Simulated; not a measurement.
# How the atoms sit in TiO₂

TiO₂, trigonal, space group R3m (No. 160); a = 5.941 Å and c = 14.092 Å. Cell and atoms were relaxed with PBEsol.

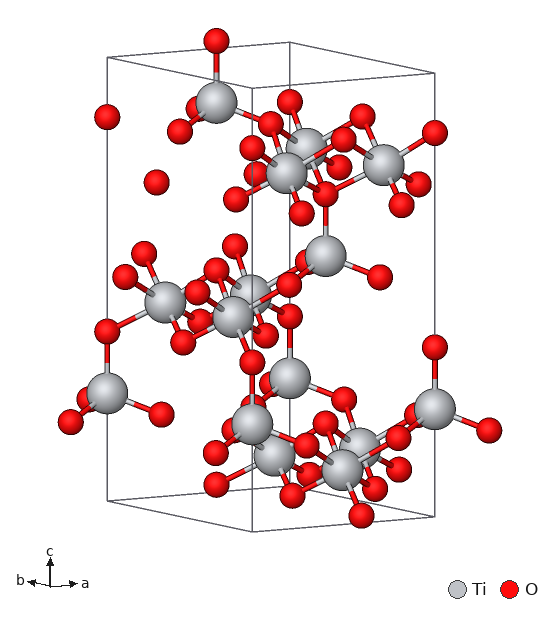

The frame is the conventional cell. Atoms beyond the cell are drawn where they complete the neighbours of those inside.

Of the 12 Ti atoms in the cell, 3 have four O neighbours, three at 1.81 Å and one at 1.96 Å, at the corners of a distorted tetrahedron. The other 9 have six O neighbours, 1.82–2.10 Å away, at the corners of a distorted octahedron. Taken together, the bonds run through the whole crystal in three dimensions.

The conventional cell holds 12 formula units in 430.7 Å³, which makes a density of 3.69 g/cm³. TiO₂ normally takes another structure (P4₂/mnm).

Run time: 79 s on 4 threads of Arm Neoverse V1, shared host (cell relaxation, PBEsol, TiO2, 12 atoms, k-mesh 6×6×6, cutoff 600 eV).
